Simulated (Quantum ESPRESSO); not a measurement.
# Structure of SnS₂

SnS₂ in the hexagonal space group P6₃mc, with a = 3.705 Å and c = 13.673 Å. This is the relaxed structure, by PBE in Quantum ESPRESSO.

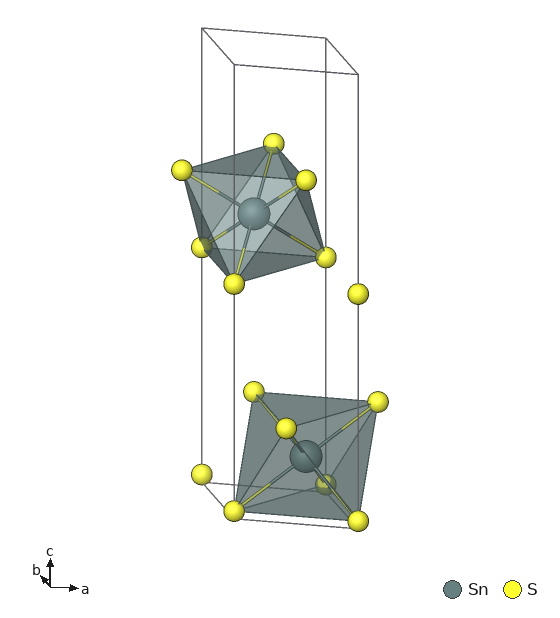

The Sn atoms sit inside the shaded polyhedra. The frame is the conventional cell. Atoms beyond the cell are drawn where they complete the neighbours of those inside.

Each Sn has six S neighbours, 2.60 Å away, at the corners of an octahedron. The SnS₆ octahedra share edges with one another. Each S is bound to three Sn. The bonds drawn link the atoms into layers; none run from one layer to the next.

The conventional cell holds 2 formula units in 162.6 Å³, which makes a density of 3.73 g/cm³. SnS₂ normally takes another structure (P3̄m1).

Measured cost: 9.4 min on 4 MPI ranks of Arm Neoverse V1, shared host (Quantum ESPRESSO's pw.x, cell relaxation, PBE, SnS2, 6 atoms, k-mesh 6×6×2, cutoff 884.4 eV).

[This study's Quantum ESPRESSO runs used version 7.5.]
